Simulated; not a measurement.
# Sr3GdO: what a guessed cell relaxes into

The task: take a trial cell of Sr3GdO to zero force and stress.

Method: DFT PBE, scalar-relativistic, plane waves, PAW.

## (1) Starting point

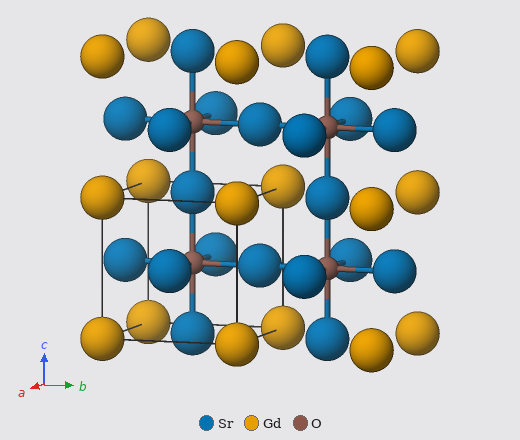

The starting structure, seen slightly off an axis (strontium blue, gadolinium amber, oxygen brown). 1×2×2 cells are drawn. Atoms on the faces are drawn again on the opposite ones.

As a file:

```
CELL_PARAMETERS angstrom
4.69324 0.00000 0.00000
0.00000 4.69324 0.00000
0.00000 0.00000 4.69324
ATOMIC_POSITIONS crystal
Sr 0.00000 0.50000 0.50000
Sr 0.50000 0.00000 0.50000
Sr 0.50000 0.50000 0.00000
Gd 0.00000 0.00000 0.00000
O 0.50000 0.50000 0.50000
```

Recipe of the guess: species swapped into a database cell of RbMgF3 (Pm-3m, No. 221), with Gd on the Rb sites, O on the Mg sites and Sr on the F sites. Its size is a rough estimate.

## (2) Probe: one point on a coarse mesh

Input file input.yaml:

```yaml
crystal:
  lattice:
    - [4.69324304, 0.0, 0.0]
    - [0.0, 4.69324304, 0.0]
    - [0.0, 0.0, 4.69324304]
  atoms:
    - { symbol: Sr, position: [0.0, 0.5, 0.5] }
    - { symbol: Sr, position: [0.5, 0.0, 0.5] }
    - { symbol: Sr, position: [0.5, 0.5, 0.0] }
    - { symbol: Gd, position: [0.0, 0.0, 0.0], spin: 7.0 }
    - { symbol: O, position: [0.5, 0.5, 0.5] }
basis:
  ecutwfc: 420
kpoints:
  mp_grid: { grid: [4, 4, 4] }
hamiltonian:
  xc: pbe
scf:
  occupations: { method: gaussian, width: 0.1 }
  lower_state_search: "off"
output:
  forces: true
  stress: true
  eigenvalues: true
  populations: true
magnetization:
  spin_polarized: true
```

Started as:

```bash
$ dft run input.yaml --threads 1 --pin off --max-ram 2048MiB --backend cpu --events-out ev --progress --plain --runs-dir out
```

The program printed (excerpt; [...] marks lines left out):

```text
[...]
SCF converged after 18 iterations
Magnetization: 8.7237 μB (31.3618 up, 22.6382 down)
Absolute magnetization: 8.7715 μB (∫|ρ↑−ρ↓|, with the PAW one-centre terms)
Spin contamination: 0.0533 ħ² per cell (⟨S²⟩ above its minimum at these occupations)
Per-site moments (μB) at R_I (Å): [(0.0507992359946641, 0.967981377), (0.05079923599466476, 0.967981377), (0.05079923599466374, 0.967981377), (7.605343215016025, 1.3689323914779838), (0.02864237490461922, 0.967981377)]
Free energy (F): -20530.249284 eV
[...]
E sigma→0 (E₀):  -20530.239446 eV
Entropy (-TS):   -0.019675 eV (-3.935 meV/atom)
Fermi energy:    13.853605 eV
[...]
--- Forces (eV/Å), atoms counted from 1 ---
  atom   1  Sr     0.00000000     0.00000000     0.00000000
  atom   2  Sr    -0.00000000    -0.00000000     0.00000000
  atom   3  Sr    -0.00000000    -0.00000000     0.00000000
  atom   4  Gd    -0.00000000     0.00000000     0.00000000
  atom   5  O      0.00000000     0.00000000     0.00000000
[...]
--- Stress (GPa, compression-positive) ---
       27.131505      -0.000000       0.000000
        0.000000      27.131505       0.000000
        0.000000      -0.000000      27.131505
  P = ⅓ Tr σ = 27.1315 GPa (271.315 kbar)
--- Band table (eV; the first three rows and the last of 20) ---
[...]
--- Löwdin populations: 5 sites ---
  site symbol       q [e]    m [muB]
     0     Sr      8.5033     0.0346
     1     Sr      8.5033     0.0346
     2     Sr      8.5033     0.0346
     3     Gd     19.5089     8.3420
     4      O      7.4148     0.0273
  spilling = 0.029006 (of n_electrons = 54.000000)
```

It took 10 s on 1 thread of Arm Neoverse V1, shared host; peak memory 0.38 GiB.

Per atom:

| atom | moment in the atom's sphere (μB) | Löwdin electrons |
| --- | --- | --- |
| Sr1 | 0.05 | 8.50 |
| Sr2 | 0.05 | 8.50 |
| Sr3 | 0.05 | 8.50 |
| Gd4 | 7.61 | 19.51 |
| O5 | 0.03 | 7.41 |

The Löwdin counts miss 1.57 of the 54 electrons, which the atomic orbitals do not span, so they are no charges.

From the probe: pressure 27.1 GPa, largest force 0.00 eV/Å, gap on this mesh none (metal). A cheap, loose relaxation comes first.

## (3) Rough relaxation on the coarse mesh

Changes to input.yaml since step 2:

```diff
@@ -27 +27,6 @@
   spin_polarized: true
+relax:
+  adjacent_minimum: "off"
+  f_tol: 0.04
+  max_steps: 70
+  cell: { stress_tol: 0.4 }
```

Started as:

```bash
$ dft run input.yaml --threads 1 --pin off --max-ram 2048MiB --backend cpu --events-out ev --progress --plain --runs-dir out
```

The program printed:

```text
Warning: RAYON_NUM_THREADS=1 ignored (pool sized by the plan → 1); use --threads N
Gd: projections on atomic orbitals take those of the free atom [Kr 4d10] 4f7 5s2 5p6 5d1 6s2, of charge +0.00 (hamiltonian.pseudopotentials.projection_atoms); the dataset's partial waves leave at most 2.5e-4 of an orbital's norm unspanned inside its sphere
Engine: dft, aarch64-unknown-linux-gnu
Pseudopotentials: kind: paw
Pseudopotential: Sr, paw, valence charge 10, recommended cutoff 420 eV (normal), Sr.paw
Pseudopotential: Gd, paw, valence charge 18, recommended cutoff 420 eV (normal), Gd.paw
Pseudopotential: O, paw, valence charge 6, recommended cutoff 420 eV (normal), O.paw
Functional definition: PBE
  parameter kappa = 0.804
  parameter beta = 0.06672455060314922
  exchange = pbe_x(kappa = kappa, mu = beta*pi^2/3)
  correlation = pbe_c(beta = beta)
Crystal: 5 atoms, lattice volume = 103.376 Å³
Basis set: ecut = 420 eV, 2007 PW (Γ), exchange–correlation on 64×64×64 points (8 copies of the dense FFT grid, shifted against one another)
Bands: 37, of which v1, the nominal top of the filled ones, is band 27 counted from 1 (26 counted from 0)
Symmetry: 48 space group operations
Space group: Pm-3m (ITA 221), of the structure as read, at distance tolerance 4.7e-5 Å
Magnetic group: BNS 221.92 (UNI 1594), of the structure as read, at distance tolerance 4.7e-5 Å
k-points: 10 of 64
Non-local potential: Sr, projectors of the file, l = 0: 3, l = 1: 2, l = 2: 2
Non-local potential: Gd, projectors of the file, l = 0: 3, l = 1: 2, l = 2: 2, l = 3: 3
Non-local potential: O, projectors of the file, l = 0: 2, l = 1: 2, l = 2: 1
PAW form: soft (Blöchl's): semilocal exchange-correlation on the pseudo side does not see the compensation charge
PAW one-centre angular grid: Sr, 110 points (default); XC on 64 Gauss nodes
PAW one-centre angular grid: Gd, 590 points (default); XC on 64 Gauss nodes
PAW one-centre angular grid: O, 110 points (default); XC on 64 Gauss nodes
Initial density: superposition of atomic densities (chi_scale 0.1, normalization cell, long waves kept (reshape's long-wave potential 0.02 eV rms))
Starting moments: Σ|m| = 7 μB on 1 of 5 sites
Initial wavefunctions: pseudopotential atomic-orbital guess
Functional: x = pbe(κ = 0.804, μ = 0.2195149727645171), c = pbe(β = 0.06672455060314922)
SCF iter   1: F=—  HF=-20530.099398 eV  |F-HF|=—  |Δ(HF+E_count)|=         —  Δρ=1.75e-1 (↑1.37e-1 ↓1.75e-1)  dr2=1.53e1  dr2_m=2.03e1  M=8.724 μB ∫|m|=8.725 μB  β_m=1.00  ethr=3.10e-3  ⟨swp⟩=8.1  Hψ=3710  notcnv=0
preconditioner: auto → Kerker (q_TF=auto, 2.448 Å⁻¹)  [metal: Δε(μ)=0.031 eV  Ē_g=12.418 eV  σ=0.100 eV  W_gap=0.17  n_scr=26 (ndim 8)  ℏωp=24.8 eV  f_vac=0.000  D(μ)=6.32/eV (n_scr^D=80)]
spin=Collinear: Kerker preconditioning applied to the charge; magnetization (m = ρ↑ − ρ↓) channel mixes plain (no charge-response kernel on spin).
SCF iter   2: F=—  HF=-20524.109775 eV  |F-HF|=—  |Δ(HF+E_count)|=    5.99e0  Δρ=4.31e-2 (↑1.27e-2 ↓4.31e-2)  dr2=3.60e0  dr2_m=4.11e-1  M=7.776 μB ∫|m|=7.778 μB  β_m=0.30  ethr=3.10e-3  ⟨swp⟩=3.0  Hψ=1882  notcnv=0  defer=36
Mixer restart at iter 2: flushing history
SCF iter   3: F=—  HF=-20527.854693 eV  |F-HF|=—  |Δ(HF+E_count)|=    3.74e0  Δρ=3.83e-2 (↑1.34e-2 ↓3.83e-2)  dr2=2.48e0  dr2_m=1.76e-1  M=8.638 μB ∫|m|=8.640 μB  β_m=0.53  ethr=3.10e-3  ⟨swp⟩=3.4  Hψ=1724  notcnv=0  defer=23
Mixer restart at iter 3: flushing history
SCF iter   4: F=—  HF=-20528.118269 eV  |F-HF|=—  |Δ(HF+E_count)|=   2.64e-1  Δρ=2.57e-2 (↑9.26e-3 ↓2.57e-2)  dr2=1.18e0  dr2_m=8.49e-2  M=8.677 μB ∫|m|=8.683 μB  β_m=1.00  ethr=3.10e-3  ⟨swp⟩=2.8  Hψ=1186  notcnv=0  defer=23
SCF iter   5: F=—  HF=-20528.929568 eV  |F-HF|=—  |Δ(HF+E_count)|=   8.11e-1  Δρ=5.53e-3 (↑5.02e-3 ↓5.53e-3)  dr2=2.14e-1  dr2_m=7.33e-3  M=8.620 μB ∫|m|=8.632 μB  β_m=0.30  ethr=2.19e-3  ⟨swp⟩=3.0  Hψ=1451  notcnv=0  defer=23
SCF iter   6: F=—  HF=-20529.833034 eV  |F-HF|=—  |Δ(HF+E_count)|=   9.03e-1  Δρ=1.14e-2 (↑1.08e-2 ↓1.14e-2)  dr2=4.89e-1  dr2_m=1.88e-3  M=8.707 μB ∫|m|=8.727 μB  β_m=1.00  ethr=3.96e-4  ⟨swp⟩=3.8  Hψ=1825  notcnv=0  defer=28
SCF iter   7: F=—  HF=-20529.894937 eV  |F-HF|=—  |Δ(HF+E_count)|=   6.19e-2  Δρ=1.66e-3 (↑1.66e-3 ↓1.65e-3)  dr2=7.11e-3  dr2_m=6.57e-4  M=8.721 μB ∫|m|=8.750 μB  β_m=1.00  ethr=3.96e-4  ⟨swp⟩=3.4  Hψ=1744  notcnv=0  defer=26
SCF iter   8: F=—  HF=-20530.089151 eV  |F-HF|=—  |Δ(HF+E_count)|=   1.94e-1  Δρ=1.34e-2 (↑2.87e-3 ↓1.34e-2)  dr2=2.61e-1  dr2_m=2.82e-2  M=8.580 μB ∫|m|=8.611 μB  β_m=0.30  ethr=1.32e-5  ⟨swp⟩=2.9  Hψ=1570  notcnv=0  defer=26
SCF iter   9: F=—  HF=-20530.167644 eV  |F-HF|=—  |Δ(HF+E_count)|=   7.85e-2  Δρ=6.99e-3 (↑3.13e-3 ↓6.99e-3)  dr2=4.42e-2  dr2_m=1.81e-2  M=8.726 μB ∫|m|=8.764 μB  β_m=1.00  ethr=1.32e-5  ⟨swp⟩=3.0  Hψ=1629  notcnv=0  defer=26
SCF iter  10: F=—  HF=-20530.193351 eV  |F-HF|=—  |Δ(HF+E_count)|=   2.57e-2  Δρ=2.30e-3 (↑2.26e-3 ↓2.30e-3)  dr2=2.18e-2  dr2_m=1.97e-5  M=8.721 μB ∫|m|=8.763 μB  β_m=1.00  ethr=1.32e-5  ⟨swp⟩=2.0  Hψ=1460  notcnv=0  defer=26
SCF iter  11: F=—  HF=-20530.220890 eV  |F-HF|=—  |Δ(HF+E_count)|=   2.75e-2  Δρ=1.25e-3 (↑1.25e-3 ↓1.06e-3)  dr2=5.39e-3  dr2_m=1.69e-5  M=8.720 μB ∫|m|=8.764 μB  β_m=0.30  ethr=1.32e-5  ⟨swp⟩=2.0  Hψ=1348  notcnv=0  defer=26
Mixer restart at iter 11: flushing history
spin-set hold released at iteration 11 (site moments contracting): the magnetisation degrees of freedom join the quasi-Newton model from the next iteration; the mixer history was flushed
SCF iter  12: F=—  HF=-20530.235084 eV  |F-HF|=—  |Δ(HF+E_count)|=   1.42e-2  Δρ=7.26e-4 (↑7.26e-4 ↓4.38e-4)  dr2=1.32e-3  dr2_m=3.12e-5  M=8.719 μB ∫|m|=8.763 μB  β_m=0.65  ethr=9.98e-6  ⟨swp⟩=2.0  Hψ=860  notcnv=0  defer=26
SCF iter  13: F=—  HF=-20530.252359 eV  |F-HF|=—  |Δ(HF+E_count)|=   1.73e-2  Δρ=1.75e-3 (↑1.09e-3 ↓1.75e-3)  dr2=8.38e-3  dr2_m=1.31e-4  M=8.728 μB ∫|m|=8.776 μB  β_m=0.48  ethr=2.44e-6  ⟨swp⟩=2.1  Hψ=1368  notcnv=0  defer=26
SCF iter  14: F=—  HF=-20530.249444 eV  |F-HF|=—  |Δ(HF+E_count)|=   2.92e-3  Δρ=2.06e-4 (↑1.46e-4 ↓2.06e-4)  dr2=1.02e-4  dr2_m=7.43e-6  M=8.723 μB ∫|m|=8.770 μB  β_m=0.72  ethr=2.44e-6  ⟨swp⟩=2.0  Hψ=1402  notcnv=0  defer=25
SCF iter  15: F=—  HF=-20530.249418 eV  |F-HF|=—  |Δ(HF+E_count)|=   2.59e-5  Δρ=6.44e-5 (↑6.44e-5 ↓4.37e-5)  dr2=2.63e-6  dr2_m=2.17e-6  M=8.723 μB ∫|m|=8.771 μB  β_m=0.78  ethr=1.89e-7  ⟨swp⟩=2.0  Hψ=1211  notcnv=0  defer=25
SCF iter  16: F=—  HF=-20530.249282 eV  |F-HF|=—  |Δ(HF+E_count)|=   1.36e-4  Δρ=4.83e-5 (↑2.11e-5 ↓4.83e-5)  dr2=2.60e-6  dr2_m=7.67e-7  M=8.724 μB ∫|m|=8.771 μB  β_m=0.89  ethr=4.86e-9  ⟨swp⟩=2.2  Hψ=1295  notcnv=0  defer=25
SCF iter  17: F=—  HF=-20530.249284 eV  |F-HF|=—  |Δ(HF+E_count)|=   1.28e-6  Δρ=6.23e-6 (↑6.23e-6 ↓3.14e-6)  dr2=5.33e-8  dr2_m=1.23e-8  M=8.724 μB ∫|m|=8.771 μB  β_m=0.95  ethr=1.85e-10  ⟨swp⟩=9.8  Hψ=4287  notcnv=0
iter 18 did not close the SCF: its close was put off until two iterations running show no level that it waits for move by more than its bar (scf_convergence_deferred on its scf_iter line)
SCF iter  18: F=-20530.249284 eV  HF=-20530.249284 eV  |F-HF|=7.06e-9  |Δ(HF+E_count)|=   6.03e-8  Δρ=2.95e-6 (↑2.95e-6 ↓2.64e-6)  dr2=2.09e-8  dr2_m=1.65e-9  M=8.724 μB ∫|m|=8.771 μB  β_m=0.97  ethr=9.86e-11  ⟨swp⟩=4.2  Hψ=2166  notcnv=0
SCF iter  19: F=-20530.249284 eV  HF=-20530.249284 eV  |F-HF|=9.35e-9  |Δ(HF+E_count)|=   7.30e-9  Δρ=2.09e-6 (↑2.09e-6 ↓2.00e-6)  dr2=1.22e-8  dr2_m=2.32e-10  M=8.724 μB ∫|m|=8.771 μB  ethr=3.86e-11  ⟨swp⟩=2.6  Hψ=2364  notcnv=0
SCF 1 converged in 19 iterations: F = -20530.249284 eV  dr2 = 1.22e-8
relax step   1: F+E_penalty+E_count = -20530.24928373 eV  Δ(F+E_penalty+E_count) = +0.000e0 eV  max|allowed force component| = 2.961e-29 eV/Å  Δτ_max = 0.0000 Å  P = +27.131 GPa  Ω = 103.376 Å³  (19 SCF iters, dr2 threshold 1.00e-7 eV, accepted)
[... from here on, the SCF cycles and remarks between the steps are left out ...]
relax step   2: F+E_penalty+E_count = -20532.21590452 eV  Δ(F+E_penalty+E_count) = -1.967e0 eV  max|allowed force component| = 3.681e-29 eV/Å  Δτ_max = 0.0000 Å  P = +13.890 GPa  Ω = 119.244 Å³  energy of the carried Pulay correction = -1.128e-2 eV  (12 SCF iters, dr2 threshold 5.00e-7 eV, accepted)
relax step   3: F+E_penalty+E_count = -20533.18334536 eV  Δ(F+E_penalty+E_count) = -9.674e-1 eV  max|allowed force component| = 7.342e-29 eV/Å  Δτ_max = 0.0000 Å  P = +4.878 GPa  Ω = 136.657 Å³  energy of the carried Pulay correction = -2.197e-2 eV  (17 SCF iters, dr2 threshold 5.00e-7 eV, accepted)
relax step   4: F+E_penalty+E_count = -20533.37543811 eV  Δ(F+E_penalty+E_count) = -1.921e-1 eV  max|allowed force component| = 3.587e-29 eV/Å  Δτ_max = 0.0000 Å  P = +0.689 GPa  Ω = 148.356 Å³  energy of the carried Pulay correction = -2.833e-2 eV  (16 SCF iters, dr2 threshold 5.00e-7 eV, accepted)
relax step   5: F+E_penalty+E_count = -20533.37893082 eV  Δ(F+E_penalty+E_count) = -3.493e-3 eV  max|allowed force component| = 3.976e-29 eV/Å  Δτ_max = 0.0000 Å  P = +0.008 GPa  Ω = 150.474 Å³  energy of the carried Pulay correction = -2.942e-2 eV  (14 SCF iters, dr2 threshold 5.00e-7 eV, accepted)
relax step   6: F+E_penalty+E_count = -20533.63317297 eV  Δ(F+E_penalty+E_count) = -2.542e-1 eV  max|allowed force component| = 2.587e-29 eV/Å  Δτ_max = 0.0000 Å  P = +2.104 GPa  Ω = 150.474 Å³  stress off target by 2.10e0 GPa  SCF on the basis re-selected at this cell (its energy is not comparable with the rows above)  (15 SCF iters)
relax step   7: F+E_penalty+E_count = -20533.68674124 eV  Δ(F+E_penalty+E_count) = -5.357e-2 eV  max|allowed force component| = 2.288e-30 eV/Å  Δτ_max = 0.0000 Å  P = +0.709 GPa  Ω = 157.216 Å³  energy of the carried Pulay correction = -4.573e-3 eV  (17 SCF iters, dr2 threshold 5.00e-7 eV, accepted)
relax step   8: F+E_penalty+E_count = -20533.69199733 eV  Δ(F+E_penalty+E_count) = -5.256e-3 eV  max|allowed force component| = 1.579e-29 eV/Å  Δτ_max = 0.0000 Å  P = +0.013 GPa  Ω = 161.239 Å³  energy of the carried Pulay correction = -8.166e-3 eV  (15 SCF iters, dr2 threshold 5.00e-7 eV, accepted)
relax step   9: F+E_penalty+E_count = -20533.70039031 eV  Δ(F+E_penalty+E_count) = -8.393e-3 eV  max|allowed force component| = 4.457e-30 eV/Å  Δτ_max = 0.0000 Å  P = +0.018 GPa  Ω = 161.239 Å³  stress off target by 1.76e-2 GPa  SCF on the basis re-selected at this cell (its energy is not comparable with the rows above)  (8 SCF iters)
basis re-selected at this cell: Δ(F+E_penalty+E_count) = -8.393e-3 eV, ΔP = +0.005 GPa vs the last step (what re-selecting the basis moved, of the pressure what is left beyond the Pulay correction that the steps carried, after the strain that the cell walked since its last selection, with what the two solves' SCF thresholds leave and, on support functions, any second-order correction that the steps lacked; it is no measure of the basis error at this ecutwfc). The dense FFT grid was sized anew with the basis: this SCF ran on 40×40×40 points, the steps before it on 36×36×36, so part of this shift can come from that change (see relax.cell in the input reference). This SCF's stress stands 1.76e-2 GPa from its target on what of the cell is left free (relax.cell.stress_tol is 4.00e-1 GPa) and its largest allowed force component is 4.46e-30 eV/Å (relax.f_tol is 4.00e-2 eV/Å): within both
SCF converged after 8 iterations
Magnetization: 8.4136 μB (31.2068 up, 22.7932 down)
Absolute magnetization: 8.4137 μB (∫|ρ↑−ρ↓|, with the PAW one-centre terms)
Spin contamination: 0.0326 ħ² per cell (⟨S²⟩ above its minimum at these occupations)
Per-site moments (μB) at R_I (Å): [(0.0386064469398628, 1.1225803897636586), (0.03860644693986272, 1.1225803897636586), (0.038606446939861795, 1.1225803897636586), (7.510017474513421, 1.5875684120578408), (0.0270729035719504, 1.1225803897636586)]
Free energy (F): -20533.700390 eV
Harris-Foulkes:  -20533.700390 eV  (|F-HF|=3.64e-11)
Internal energy: -20533.652073 eV  (E = F + TS)
E sigma→0 (E₀):  -20533.676232 eV
Entropy (-TS):   -0.048317 eV (-9.663 meV/atom)
Fermi energy:    8.297117 eV
--- Per-component energies (eV) ---
  E_band       = -397.574572
  E_kinetic    = 1306.355042
  E_local      = -4890.286359  (includes V_loc(G=0)·N_el)
  E_nonlocal   = 948.148804
  E_hartree    = 1665.016422
  E_xc         = -823.822783
  E_vxc        = -829.023874  (∫ρ·V_xc dr)
  E_paw        = -14692.573592  (= ΣΔE_a)
  E_vpaw       = -262.803765  (= ΣTr[D̂ρ^β])
  E_aug_tail   = 0.002361  (compensation charges beyond the density's cutoff)
  E_ewald      = -4046.491968
  E_smearing   = -0.048317  (= −TS)
  E_closure    = -0.000000  (closes the sum)
  Σ components = -20533.700390   (vs F -20533.700390, Δ=0.00e0)
--- Forces (eV/Å), atoms counted from 1 ---
  atom   1  Sr    -0.00000000    -0.00000000     0.00000000
  atom   2  Sr     0.00000000    -0.00000000    -0.00000000
  atom   3  Sr     0.00000000    -0.00000000    -0.00000000
  atom   4  Gd    -0.00000000    -0.00000000    -0.00000000
  atom   5  O      0.00000000    -0.00000000    -0.00000000
  max |Σ_I F_I| component: 1.19e-29 eV/Å
--- Stress (GPa, compression-positive) ---
        0.017589      -0.000000       0.000000
       -0.000000       0.017589       0.000000
        0.000000       0.000000       0.017589
  P = ⅓ Tr σ = 0.0176 GPa (0.176 kbar)
--- Band table (eV; the first three rows and the last of 20) ---
  k-point 0 ↑: bands = ["-37.3791", "-27.3221", "-27.2627", "-27.2627", "-14.8361", "-14.8361", "-14.8361", "-9.5438", "-9.5438", "-9.5438", "-9.3485", "-9.3485", "-9.3485", "-9.1404", "-9.1404", "-9.1404", "-8.9256", "3.2515", "3.2656", "3.2656", "3.2656", "3.2874", "3.2874", "3.2874", "4.4096", "5.6024", "5.6024", "5.6024", "7.0089", "7.0089", "7.9329", "7.9329", "7.9329", "10.7474", "10.7474", "10.7474", "10.7907"]
[... 3 lines left out ...]
--- Relaxed structure (7 steps of the walk, 7 accepted, 2 SCFs on fresh bases) ---
  F+E_penalty+E_count = -20533.70039031 eV   max|allowed force component| = 4.457e-30 eV/Å   (the final SCF, on the basis selected at the relaxed cell)
  cell:  # Å, volume = 161.2391 Å³
    - [5.442814010975313, 1.603938531809995e-33, -3.723464559148657e-33]
    - [2.1175198503132576e-33, 5.442814010975313, -2.5679065925163143e-34]
    - [-5.520999173910077e-33, -2.5679065925163143e-34, 5.442814010975313]
  atoms:
    - { symbol: Sr, position: [5.001290368217055e-36, 0.5, 0.5] }
    - { symbol: Sr, position: [0.5, -4.274607152601818e-37, 0.5] }
    - { symbol: Sr, position: [0.5, 0.5, 2.030438397659829e-37] }
    - { symbol: Gd, position: [-8.410289566297944e-36, 7.480562510999245e-37, 2.03043839697531e-37] }
    - { symbol: O, position: [0.5, 0.5, 0.5] }
--- Löwdin populations: 5 sites ---
  site symbol       q [e]    m [muB]
     0     Sr      8.8552     0.0321
     1     Sr      8.8552     0.0321
     2     Sr      8.8552     0.0321
     3     Gd     18.7717     8.0343
     4      O      7.3614     0.0285
  spilling = 0.024100 (of n_electrons = 54.000000)
```

It took 88 s on 1 thread of Arm Neoverse V1, shared host; peak memory 0.48 GiB.

The steps of the relaxation:

```csv
step,energy from step 1 (eV/cell),largest force component (eV/Å),pressure (GPa),volume (Å³)
1,0.0000,0.0000,27.13,103.38
2,-1.9666,0.0000,13.89,119.24
3,-2.9341,0.0000,4.88,136.66
4,-3.1262,0.0000,0.69,148.36
5,-3.1296,0.0000,0.01,150.47
6,-3.3839,0.0000,2.10,150.47
7,-3.4375,0.0000,0.71,157.22
8,-3.4427,0.0000,0.01,161.24
9,-3.4511,0.0000,0.02,161.24
```

Step 1 is the start. Steps 6, 9 each repeat the geometry before them on a plane-wave basis chosen anew, so the energy can jump there without any move.

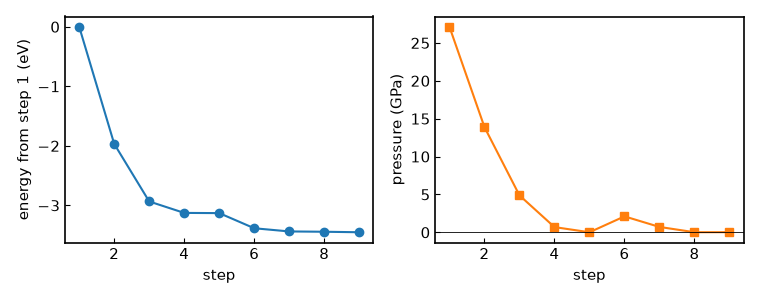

Energy and pressure along the relaxation.

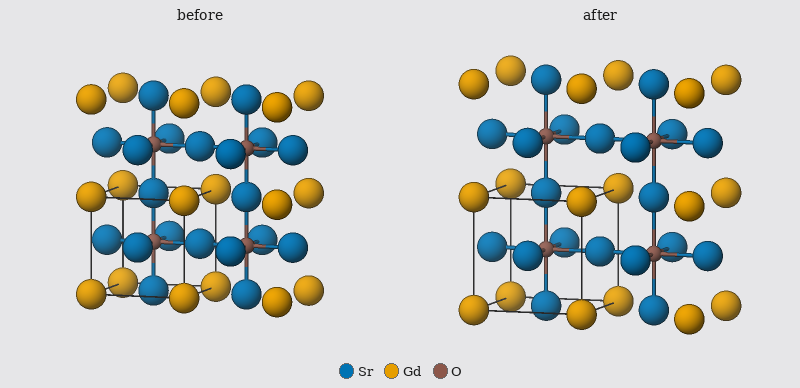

Before and after, at one scale.

|  | before | after | change |
| --- | --- | --- | --- |
| a (Å) | 4.693 | 5.443 | +16.0 % |
| b (Å) | 4.693 | 5.443 | +16.0 % |
| c (Å) | 4.693 | 5.443 | +16.0 % |
| volume (Å³/atom) | 20.68 | 32.25 | +56.0 % |
| shortest distance (Å) | 2.347 | 2.721 | +16.0 % |
| space group (0.01 Å) | Pm-3m | Pm-3m | same |

The run keeps the 48 symmetry operations of the start, so it could not have lowered the symmetry.

Site by site:

| atom | moment in the atom's sphere (μB) | Löwdin electrons |
| --- | --- | --- |
| Sr1 | 0.04 | 8.86 |
| Sr2 | 0.04 | 8.86 |
| Sr3 | 0.04 | 8.86 |
| Gd4 | 7.51 | 18.77 |
| O5 | 0.03 | 7.36 |

The Löwdin counts miss 1.30 of the 54 electrons, which the atomic orbitals do not span, so they are no charges.

[end of part 1 of 2]
